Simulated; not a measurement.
# BeSe: vibrational heat capacity

BeSe, cubic, space group F4̄3m (No. 216); a = 5.181 Å. The phonons behind the curve were computed with PBE by density-functional perturbation theory on 4 × 4 × 4 wavevectors (a plane-wave cutoff of 1197 eV and 8 × 8 × 8 k-points).

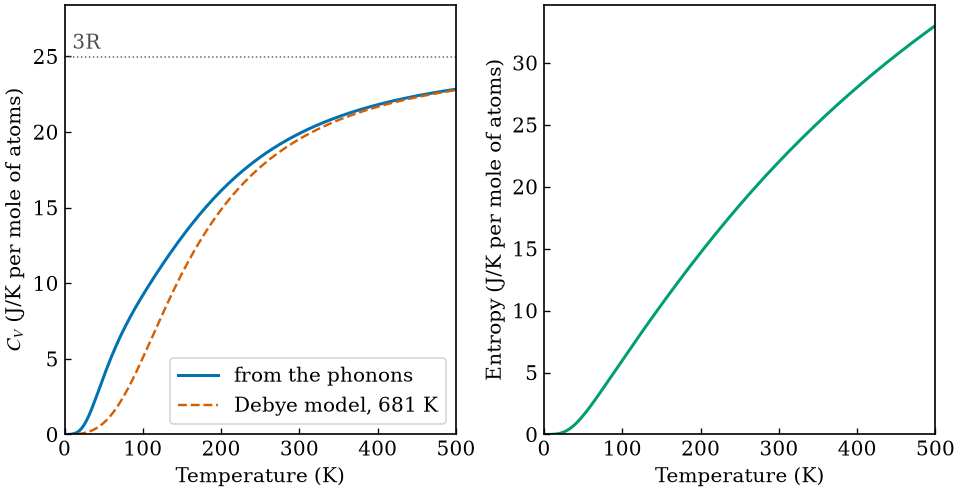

At 300 K the heat capacity is 19.9 J/K per mole of atoms, 80 % of the classical 3R = 24.9. Half of 3R is reached at 142 K and 90 % at 456 K. The highest phonon frequency is 597 cm⁻¹, which corresponds to 859 K: far below that temperature the stiffest modes are hardly excited. The dashed line is a Debye model with 681 K, taken from the second moment of the spectrum. It departs most near 81 K, where it is 4.5 J/K lower than the sum over the computed modes. The vibrational entropy at 300 K is 22.0 J/K per mole of atoms. The calculation is harmonic and at constant volume, so a measured heat capacity at constant pressure lies somewhat higher at high temperature.

The run (DFPT phonons, PBE, BeSe, 2 atoms, k-mesh 8×8×8, cutoff 1197.3 eV, q-mesh 4×4×4) took 18 min on 2 threads of Arm Neoverse N1, shared host.
